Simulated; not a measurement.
# The band structure of Ba₂NH

Ba₂NH (space group R3̄m, No. 166); a = 4.026 Å and c = 20.493 Å. The bands below were calculated with the PBE functional and spin–orbit coupling (a plane-wave cutoff of 420 eV and 8 × 8 × 8 k-points). Dots are the computed points. Zero is the top of the valence band.

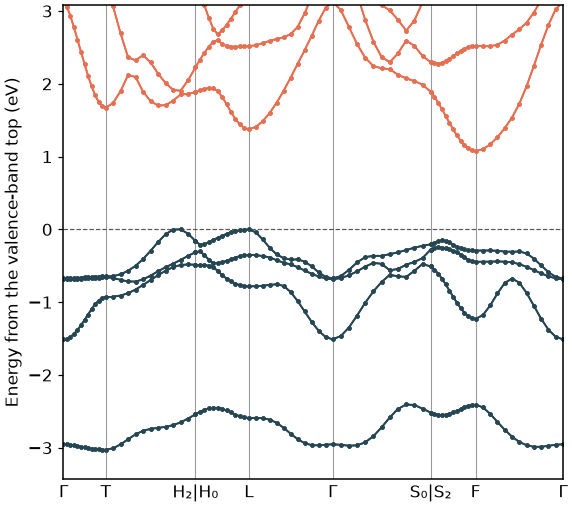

## Exercises

1. Where on the path is the highest filled state?
2. Where is the bottom of the conduction band?
3. Is the gap on this path direct, and how large is it?

## Answers

1. Between H₂ and T (about 17 % of the way from H₂). Another maximum, at L, lies only 1 meV lower.
2. At F.
3. Indirect, 1.08 eV; the smallest vertical gap is 1.37 eV.

PBE as a rule gives too small a gap, so the measured one is probably larger.

The run (SCF, bands and DOS, PBE, spin-orbit, Ba2HN, 4 atoms, k-mesh 8×8×8, cutoff 420 eV, dense mesh 14×14×14) took 3.6 min on 2 threads of Arm Neoverse V2, shared host.
